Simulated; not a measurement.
# ErAg: parallel and opposed starts, part 2 of 2

Wanted: the moments of ErAg and the energy of each order that was tried.

Plane-wave spin-polarised DFT; first run at LDA with U = 6 eV on Er f; each input names its own settings.

So far, largest site moment (μB): step 2 (run 1 (ferro +)) 2.81; step 3 (run 2 (antiferro q=(1/2,1/2,1/2) +−)) 2.82.

In doubt: warnings of the run leave room for a lower electronic state (step 4), so energies may not be the lowest and differences between runs may mislead; a part-filled 4f shell, where there is one, can sit in one of many states (steps 4, 5), so energies may not be the lowest and differences between runs may mislead; couplings from runs with rigid moments are approximate, which bears on exchange couplings and what follows from them; derivatives with an open 4f shell can jump between states (in some of the runs), which bears on exchange couplings and what follows from them.

### Step 4. Start 3: antiferro q=(0,0,1/2) +−

Level of this step: LDA with U = 6 eV on Er f; plane-wave spin-polarised DFT, collinear, default PAW files, self-consistent single point.

The density is converged from the given moments; the state reached depends on that start.

This order needs a doubled cell of 4 atoms.

This run holds the same structure in another cell (a 7.148 → 3.574 Å, b 5.054 → 3.574 Å, c 5.054 → 7.148 Å, α 60.0 → 90.0°, β 45.0 → 90.0°, γ 45.0 → 90.0°).

input.yaml reads:

```yaml
crystal:
  lattice:
    - [3.574, 0.0, 0.0]
    - [0.0, 3.574, 0.0]
    - [0.0, 0.0, 7.148]
  atoms:
    - { symbol: Er, position: [0.5, 0.5, 0.25], spin: 3.0 }
    - { symbol: Er, position: [0.5, 0.5, 0.75], spin: -3.0 }
    - { symbol: Ag, position: [0.0, 0.0, 0.0] }
    - { symbol: Ag, position: [0.0, 0.0, 0.5] }
magnetization:
  spin_polarized: true
kpoints:
  mp_grid: { grid: [12, 12, 6] }
hamiltonian:
  xc: lda
  hubbard: { sites: [{ species: Er, l: f, u_eff: 6.0 }] }
scf:
  occupations: { method: fermi_dirac, width: 0.15 }
  lower_state_search: "off"
checkpoint:
  write: ground.run
  compress: false
  write_wavefunctions: false
  write_every: 100000
```

On the command line:

```sh
dft run input.yaml --threads 2 --pin off --max-ram 5120MiB --backend cpu --events-out ev --progress --plain --runs-dir out
```

Numbers of over 12 decimals in the logs are rounded to 6 here.

The program printed:

```text
[...]
Crystal: 4 atoms, lattice volume = 91.305 Å³
Basis set: ecut = 420 eV, 1779 PW (Γ)
Bands: 53, of which v1, the nominal top of the filled ones, is band 41 counted from 1 (40 counted from 0)
Symmetry: 16 space group operations
[...]
k-points: 112 of 864
[...]
Starting moments: Σ|m| = 6 μB on 2 of 4 sites
[...]
k-point 1 ↑: bands = [... 37 lower, 10.5800, 11.1102, 13.4906, 15.4982, 15.5167, 15.5167, 15.6408, 16.0529, ... 9 higher]
  k-point 2 ↑: bands = [... 37 lower, 10.4383, 10.5463, 14.5415, 15.4958, 15.5160, 15.5160, 15.7117, 15.9310, ... 9 higher]
  k-point 111 ↓: bands = [... 37 lower, 13.1424, 13.2289, 14.5149, 14.5149, 14.6223, 14.6223, 15.5608, 15.5765, ... 9 higher]
Occupation matrices written to <dir>
[key lines of the parts left out:]
SCF converged after 28 iterations (26 of them on 53 bands)
Magnetization: 0.0000 μB (41.0000 up, 41.0000 down)
Free energy (F): -38640.610267 eV
Fermi energy:    15.127103 eV
```

The job ended after 45 s (2 threads of Arm Neoverse V2, shared host; peak memory 1 GiB).

Site moment by atom:

```
atom  site moment (μB)
 Er1              2.82
 Er2             -2.82
 Ag3              0.00
 Ag4              0.00
```

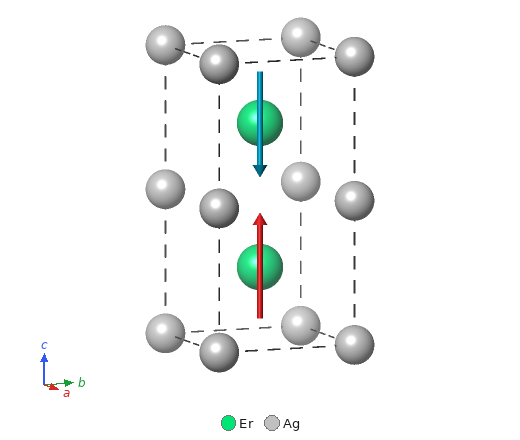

Site moment as arrows, the longest 2.82 μB. Up and down stand for the sign. Arrows give size and sign along the axis of quantisation, drawn up and down the page. The two directions have two colours. Some periodic images of atoms are drawn too.

The run ends antiferromagnetic, with moments up to 2.82 μB, 0.0862 meV an atom below the first run in free energy.

### Step 5. Start 4: antiferro q=(0,1/2,1/2) +−

This order needs a doubled cell of 4 atoms.

This run holds the same structure in another cell (b 3.574 → 7.148 Å, c 7.148 → 5.054 Å, α 90.0 → 45.0°).

input.yaml, the sections that differ from step 4:

```yaml
crystal:
  lattice:
    - [3.574, 0.0, 0.0]
    - [0.0, 7.148, 0.0]
    - [0.0, 3.574, 3.574]
  atoms:
    - { symbol: Er, position: [0.5, 0.0, 0.5], spin: 3.0 }
    - { symbol: Er, position: [0.5, 0.5, 0.5], spin: -3.0 }
    - { symbol: Ag, position: [0.0, 0.0, 0.0] }
    - { symbol: Ag, position: [0.0, 0.5, 0.0] }
kpoints:
  mp_grid: { grid: [12, 6, 12] }
# magnetization, hamiltonian, scf, checkpoint: as in step 4
```

The program printed:

```text
[...]
Crystal: 4 atoms, lattice volume = 91.305 Å³
Basis set: ecut = 420 eV, 1783 PW (Γ)
Bands: 53, of which v1, the nominal top of the filled ones, is band 41 counted from 1 (40 counted from 0)
Symmetry: 16 space group operations
[...]
k-points: 112 of 864
[...]
Starting moments: Σ|m| = 6 μB on 2 of 4 sites
[...]
k-point 1 ↑: bands = [... 37 lower, 10.7817, 12.8343, 15.0181, 15.3439, 15.4390, 15.9070, 16.0570, 16.0727, ... 9 higher]
  k-point 2 ↑: bands = [... 37 lower, 10.6324, 12.7226, 14.1391, 15.3696, 15.4040, 15.9464, 15.9864, 16.1527, ... 9 higher]
  k-point 111 ↓: bands = [... 37 lower, 12.7569, 12.7609, 13.8274, 13.9083, 15.3769, 15.4301, 15.4511, 15.6146, ... 9 higher]
Occupation matrices written to <dir>
[key lines of the parts left out:]
SCF converged after 27 iterations (24 of them on 53 bands)
Magnetization: 0.0000 μB (41.0000 up, 41.0000 down)
Free energy (F): -38640.635808 eV
Fermi energy:    15.105349 eV
```

The job ended after 47 s (2 threads; peak memory 1 GiB).

The run ends antiferromagnetic, with moments up to 2.79 μB, 6.47 meV an atom below the first run in free energy.

### Step 6. Energies of the orders

Lowest of the starts tried; no proof of the ground state. Ranking, by row:

| typed order | final state | order kept | energy over the lowest (meV an atom) | energy (meV a magnetic atom) | largest moment (μB) | net moment (μB a cell) | atoms |
| --- | --- | --- | --- | --- | --- | --- | --- |
| antiferro q=(0,1/2,1/2) +- | antiferromagnetic | yes | 0 | 0 | 2.791 | 0 | 4 |
| antiferro q=(1/2,1/2,1/2) +- | antiferromagnetic | yes | 6.178 | 12.36 | 2.817 | 0 | 4 |
| antiferro q=(0,0,1/2) +- | antiferromagnetic | yes | 6.385 | 12.77 | 2.815 | 0 | 4 |
| ferro + | ferromagnetic | yes | 6.471 | 12.94 | 2.814 | 2.849 | 2 |

### Step 7. Against a Heisenberg model

Couplings from a run on the lowest state (rigid moments), the nearest shells, then any above a tenth of the largest J:

```
 pair  distance (Å)  mean J (meV)  range within the shell (meV)
Er–Er          3.57        -0.133                             0
Er–Er          5.05       -0.0249                        0.0063
Er–Er          6.19        0.0620                             0
Er–Er          7.15        0.0376                        0.0097
Er–Er          7.99       0.00151                             0
Er–Er          8.75      -0.00566                             0
Er–Er         10.11        4.8e-4                             0
Er–Er         10.72       -4.5e-4                        0.0075
```

With E = −Σ J e·e over ordered pairs, summed pair by pair out to 11.30 Å, the orders cost (meV a magnetic atom):

| typed order | self-consistent | from the couplings |
| --- | --- | --- |
| antiferro q=(0,1/2,1/2) +- | 0.0 | 0.0 |
| antiferro q=(1/2,1/2,1/2) +- | 12.4 | 1.1 |
| antiferro q=(0,0,1/2) +- | 12.8 | 1.5 |
| ferro + | 12.9 | 1.6 |

### Step 8. What came out

```yaml
lowest_state_found: antiferromagnetic (typed antiferro q=(0,1/2,1/2) +−)
largest_site_moment_in_that_state: 2.79 μB
net_moment_a_cell_in_that_state: 0 μB
next_state: antiferromagnetic, 12.4 meV a magnetic atom higher
```

In words: Of the runs that finished, the antiferromagnetic state from the start «antiferro q=(0,1/2,1/2) +−» lies lowest, with moments up to 2.79 μB, 12 meV a magnetic atom below the next, another antiferromagnetic state. The moments on Er change by no more than 1 % between the orders, so they keep their size. A coupling run on the lowest state with moments reads a negative rotation (-0.17 meV a cell at q = (-0.50, 0.00, -0.50) of its cell, a point of a coarse mesh), so another order, collinear or not, may lie lower; for orders in the ranking the self-consistent energies outweigh this reading. The couplings rank the orders as the self-consistent runs do; the largest miss is 11.3 meV, on an order at 12.9 meV.

To bear in mind: Only free energies at a smearing of 0.15 eV are compared; with states at the Fermi level the differences shift at zero width. Only 4 distinct collinear end states were compared; further patterns, canted and longer-period orders are not in the ranking. The cell is a database entry; whether it is the phase that this substance takes at low temperature was not checked, so the results belong to this structure alone. The program's own search for lower states was off in the run that this rests on. Open f shells have many stationary orbital fillings and no spin–orbit coupling acts here, so the state need not be the lowest and spin-only moments miss the orbital part.

[Logs and program files are shortened in this print: banners, set-up blocks, solver, clock and traceback lines can be left out without a mark of their own.]

[Logs are printed without paths, hosts, clocks, repeated set-up lines and the standing remarks that a program may print on its own settings, such as how far it seeks lower states.]

[Hosts, paths, dates, database ids (printed as entryN), source tags and the programs' standing remarks are cut or masked in the printed files.]

[Where a cell is said to come from a database of computed structures, the database is the Materials Project.]
